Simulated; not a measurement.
**H₃O+ (singlet): correlated methods under varied settings**

What do other methods, bases and active spaces give for H₃O+ (singlet) at this geometry, and how long do they take?

The runs use an electronic-structure code, Gaussian basis; the settings change from run to run.

## 1. The geometry

The geometry is a PBE0/def2-TZVP stationary point (not a proven minimum).

4 atoms, charge 1, spin multiplicity 1.

Atoms are counted from 1 here; the program's logs count them from 0.

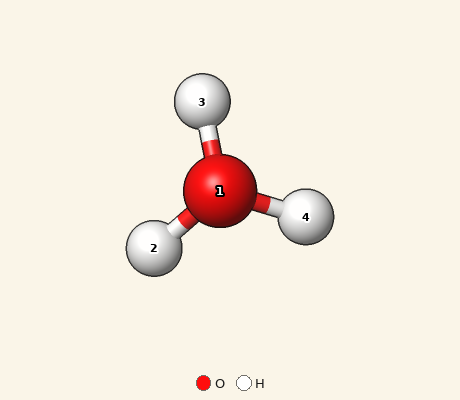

The geometry (oxygen red, hydrogen white); atoms are numbered from 1 in the order of the file.

Coordinates:

```xyz
4
H3O
O     0.00016   -0.00010   -0.04192
H     0.94103    0.01417    0.22531
H    -0.48355    0.80942    0.21800
H    -0.45997   -0.82193    0.22215
```

## 2. CCSD on RHF/6-31G

The input, in.yaml:

```yaml
crystal:
  periodic: [false, false, false]
  atoms:
    - {symbol: O, position_ang: [0.000157, -0.000104, -0.041923]}
    - {symbol: H, position_ang: [0.941031, 0.014170, 0.225305]}
    - {symbol: H, position_ang: [-0.483545, 0.809421, 0.218000]}
    - {symbol: H, position_ang: [-0.459974, -0.821935, 0.222149]}
basis:
  gaussian: {orbitals: 6-31G}
total_charge: 1
magnetization: {spin_polarized: false}
correlation: {method: ccsd, electrons: outside_noble_gas, diis_vectors: 12}
accuracy: high
output: {forces: true}
```

Run with:

```
$ dft run in.yaml --threads 1 --pin off --events-out ev --progress --plain --max-ram 2176MiB
```

Output, shortened:

```text
Functional definition: HF
  name "HF"
  cite "Fock, Z. Phys. 61, 126 (1930) doi:10.1007/BF01340294"
  parent pbe
[...]
284 factors; integrals over basis functions are off by at most 7.5e-9 eV
[...]
mean field -2075.37197831 eV, -76.2685134651 hartree, gradient 8.2e-9 eV, S^2 0.000000; 0 other end points of the search recorded, 0 dependent functions left out
1 core orbitals not correlated: weight in the atoms' cores, before any rotation towards them, 1.000 or more for the frozen orbitals, at most 0.000 for the correlated occupied ones
reference -2075.37197831 eV, -76.2685134651 hartree; 4, 4 occupied and 10, 10 virtual orbitals, 284 factors
second order -3.51552918 eV of doubles, -0.00000000 eV of singles
cycle   1  -3.60668835 eV  change   -9.1e-2 eV  update   3.5e-2
[...]
cycle  16  -3.73114048 eV  change  -4.6e-11 eV  update  4.5e-10
[...]
Total energy: -2079.10311879 eV, -76.4056303488 hartree
Atom 0 at     0.000157    -0.000104    -0.041923 Å, force    -0.003908     0.002581     1.037259 eV/Å
Atom 1 at     0.941031     0.014170     0.225305 Å, force     0.633605     0.008282    -0.343407 eV/Å
Atom 2 at    -0.483545     0.809421     0.218000 Å, force    -0.322760     0.542149    -0.348319 eV/Å
Atom 3 at    -0.459974    -0.821935     0.222149 Å, force    -0.306936    -0.553012    -0.345534 eV/Å
Dipole moment:    -0.001488     0.000990     0.397892 e Å
```

Wall time 0.18 s (1 thread of Intel Xeon 6975P-C, shared host).

From the report: correlation -3.7311 eV; T1 0.007; largest double amplitude 0.04.

## 3. NEVPT4(SD)(8,4)/def2-SVP

Edit in.yaml of step 2 so:

```diff
@@ -8,7 +8,4 @@
 basis:
-  gaussian: {orbitals: 6-31G}
+  gaussian: {orbitals: def2-SVP}
 total_charge: 1
-magnetization: {spin_polarized: false}
-correlation: {method: ccsd, electrons: outside_noble_gas, diis_vectors: 12}
-accuracy: high
-output: {forces: true}
+correlation: {method: fic_nevpt4_sd, electrons: outside_noble_gas, active_space: {window: {electrons: 8, orbitals: 4}}}
```

The command is unchanged.

Output:

```text
Functional definition: HF
  name "HF"
  cite "Fock, Z. Phys. 61, 126 (1930) doi:10.1007/BF01340294"
  parent pbe
  exchange = exact_x
  correlation = 0
285 factors; integrals over basis functions are off by at most 1.3e-3 eV
mean field evaluation 1: about -2069.6738 eV, gradient 5.6e1 eV
mean field evaluation 2: about -2069.6722 eV, gradient 5.6e1 eV
mean field evaluation 4: about -2074.7645 eV, gradient 1.7e0 eV
mean field evaluation 8: about -2074.7738 eV, gradient 2.0e-4 eV
mean field -2074.77383571 eV, -76.2465321301 hartree, gradient 7.9e-7 eV, S^2 0.000000; 0 other end points of the search recorded, 0 dependent functions left out
reference -2074.77383571 eV, -76.2465321301 hartree; 5, 5 occupied and 24, 24 virtual orbitals, 285 factors
state -2074.77383571 eV, -76.2465321301 hartree
state -2074.77383571 eV, -76.2465321301 hartree; corrected -2080.53516822 eV, -76.4582571946 hartree
Total energy: -2080.53516822 eV, -76.4582571946 hartree
```

It took 0.18 s on 1 thread of Intel Xeon 6975P-C, shared host.

From the report: 1 determinant; active occupations 2.00, 2.00, 2.00, 2.00.

## 4. CASCI(2,3)/6-31G

Edit in.yaml of step 3 so:

```diff
@@ -8,4 +8,6 @@
 basis:
-  gaussian: {orbitals: def2-SVP}
+  gaussian: {orbitals: 6-31G}
 total_charge: 1
-correlation: {method: fic_nevpt4_sd, electrons: outside_noble_gas, active_space: {window: {electrons: 8, orbitals: 4}}}
+hamiltonian: {pseudopotentials: {relativity: none}}
+correlation: {active_space: {window: {electrons: 2, orbitals: 3}, fixed_orbitals: true}}
+scf: {lower_state_search: off}
```

The command is unchanged.

Output, shortened:

```text
Functional definition: HF
  name "HF"
  cite "Fock, Z. Phys. 61, 126 (1930) doi:10.1007/BF01340294"
  parent pbe
[...]
171 factors; integrals over basis functions are off by at most 2.9e-4 eV
[...]
mean field -2075.37199191 eV, -76.2685139649 hartree, gradient 2.2e-6 eV, S^2 0.000000; 0 other end points of the search recorded, 0 dependent functions left out
reference -2075.37199191 eV, -76.2685139649 hartree; 5, 5 occupied and 10, 10 virtual orbitals, 171 factors
state -2075.37921357 eV, -76.2687793562 hartree
WARN: the results are in doubt because the space or a class takes a part of the degenerate orbitals at -0.1901 eV
Total energy: -2075.37921357 eV, -76.2687793562 hartree
In doubt: the space or a class takes a part of the degenerate orbitals at -0.1901 eV
Checks for a lower state left out: stability, starts, cluster_reference, orbital_swaps, neighbouring_geometries, increment
```

Run time: 0.06 s. Hardware: 1 thread of Intel Xeon 6975P-C, shared host.

From the report: 9 determinants; active occupations 2.00, 0.00, 0.00. Mind the lines of doubt at the end of the log.

## 5. BCCD(T) on RHF/6-31G

Edit in.yaml of step 4 so:

```diff
@@ -10,4 +10,5 @@
 total_charge: 1
-hamiltonian: {pseudopotentials: {relativity: none}}
-correlation: {active_space: {window: {electrons: 2, orbitals: 3}, fixed_orbitals: true}}
+magnetization: {spin_polarized: false}
+hamiltonian: {pseudopotentials: {relativity: scalar}}
+correlation: {method: bccd_t, electrons: all, diis_vectors: 4}
 scf: {lower_state_search: off}
```

The command is unchanged.

Output, shortened:

```text
Functional definition: HF
  name "HF"
  cite "Fock, Z. Phys. 61, 126 (1930) doi:10.1007/BF01340294"
  parent pbe
[...]
171 factors; integrals over basis functions are off by at most 2.9e-4 eV
[...]
mean field -2076.69673083 eV, -76.3171972226 hartree, gradient 2.2e-6 eV, S^2 0.000000; 0 other end points of the search recorded, 0 dependent functions left out
reference -2076.69673083 eV, -76.3171972226 hartree; 5, 5 occupied and 10, 10 virtual orbitals, 171 factors
second order -3.54482752 eV of doubles, -0.00000000 eV of singles
cycle   1  -3.63479406 eV  change   -9.0e-2 eV  update   3.5e-2
[...]
cycle   8  -3.75356110 eV  change    6.2e-6 eV  update   5.6e-6
perturbative correction -0.03201807 eV, -0.0011766424 hartree
Total energy: -2080.48231001 eV, -76.4563146913 hartree
Relativity: scalar
Checks for a lower state left out: stability, starts, cluster_reference, orbital_swaps, neighbouring_geometries, increment
```

Wall time 0.12 s (1 thread of Intel Xeon 6975P-C, shared host).

From the report: correlation -3.7856 eV; largest double amplitude 0.04.

## 6. CCSDT on RHF/aug-cc-pVDZ

Edit in.yaml of step 5 so:

```diff
@@ -8,7 +8,5 @@
 basis:
-  gaussian: {orbitals: 6-31G}
+  gaussian: {orbitals: aug-cc-pVDZ}
 total_charge: 1
 magnetization: {spin_polarized: false}
-hamiltonian: {pseudopotentials: {relativity: scalar}}
-correlation: {method: bccd_t, electrons: all, diis_vectors: 4}
-scf: {lower_state_search: off}
+correlation: {method: ccsdt, electrons: outside_noble_gas}
```

Launched as before.

Output, shortened:

```text
Functional definition: HF
  name "HF"
  cite "Fock, Z. Phys. 61, 126 (1930) doi:10.1007/BF01340294"
  parent pbe
[...]
812 factors; integrals over basis functions are off by at most 2.1e-7 eV
[...]
mean field -2076.71483254 eV, -76.3178624480 hartree, gradient 2.8e-6 eV, S^2 0.000000; 0 other end points of the search recorded, 0 dependent functions left out
1 core orbitals not correlated: weight in the atoms' cores, before any rotation towards them, 1.000 or more for the frozen orbitals, at most 0.000 for the correlated occupied ones
reference -2076.71483254 eV, -76.3178624480 hartree; 4, 4 occupied and 45, 45 virtual orbitals, 812 factors
second order -5.76850686 eV of doubles, -0.00000000 eV of singles
cycle   1  -5.93197125 eV  change   -1.6e-1 eV  update   4.6e-2
[...]
cycle  12  -6.18546331 eV  change   -5.4e-7 eV  update   2.2e-7
Total energy: -2082.90029585 eV, -76.5451740320 hartree
```

Wall time 1.9 s (1 thread of Intel Xeon 6975P-C, shared host).

From the report: correlation -6.1855 eV; T1 0.007; largest double amplitude 0.03.

## 7. All runs side by side

Where basis and cores are those of an earlier FCI/6-31G run (-2079.1449 eV), and the state is the same kind, the miss against it is given. † marks a result that the program doubts.

```
                                level         correlated  functions  energy (eV)  from FCI (meV)    time
                    CCSD on RHF/6-31G  outside noble gas         15   -2079.1031            41.7  0.18 s
             NEVPT4(SD)(8,4)/def2-SVP  outside noble gas         29   -2080.5352                  0.18 s
                   CASCI(2,3)/6-31G †                            15   -2075.3792                  0.06 s
BCCD(T) on RHF/6-31G (relativity set)                all         15   -2080.4823                  0.12 s
             CCSDT on RHF/aug-cc-pVDZ  outside noble gas         50   -2082.9003                   1.9 s
```

## 8. What came out

| quantity | value |
| --- | --- |
| runs | 5 |
| quickest | CASCI(2,3)/6-31G †, 0.06 s |
| slowest | CCSDT on RHF/aug-cc-pVDZ, 1.9 s |

In words: Total energies in different bases, with other cores or another treatment of relativity can't be set against each other. CCSDT on RHF/aug-cc-pVDZ took 32 times as long as CASCI(2,3)/6-31G †; the jobs differ in more than the method.
